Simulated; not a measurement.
# Atoms in Li₃Au

Li₃Au, cubic, space group Fm3̄m (No. 225), a = 6.219 Å. This is the relaxed structure, by PBEsol.

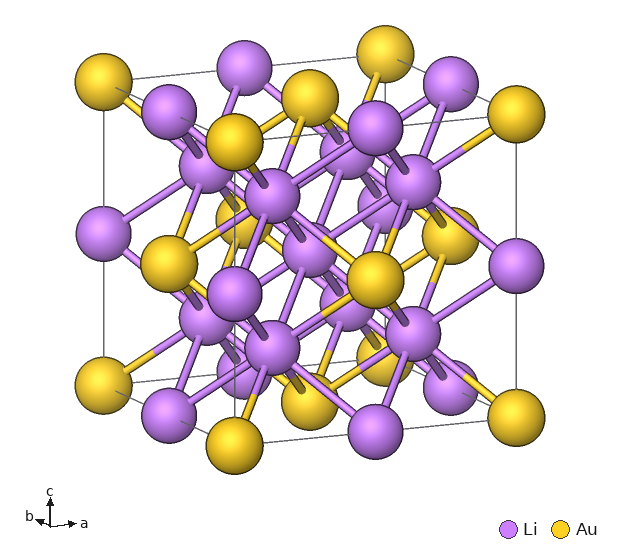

Thin lines mark the conventional cell.

Of the 12 Li atoms in the cell, 8 have four Au and four Li neighbours, 2.69 Å away, at the corners of a regular cube. The other 4 have eight Li neighbours, 2.69 Å away, at the corners of a regular cube. Each Au has eight Li neighbours, 2.69 Å away, at the corners of a regular cube.

With 4 formula units in a cell of 240.6 Å³ the density is 6.01 g/cm³. Whether Li₃Au takes this structure at room conditions isn't tested here.

The run (cell relaxation, PBEsol, Li3Au, 4 atoms, k-mesh 11×11×11, cutoff 420 eV) took 8 s on 1 thread of Arm Neoverse V2, shared host.
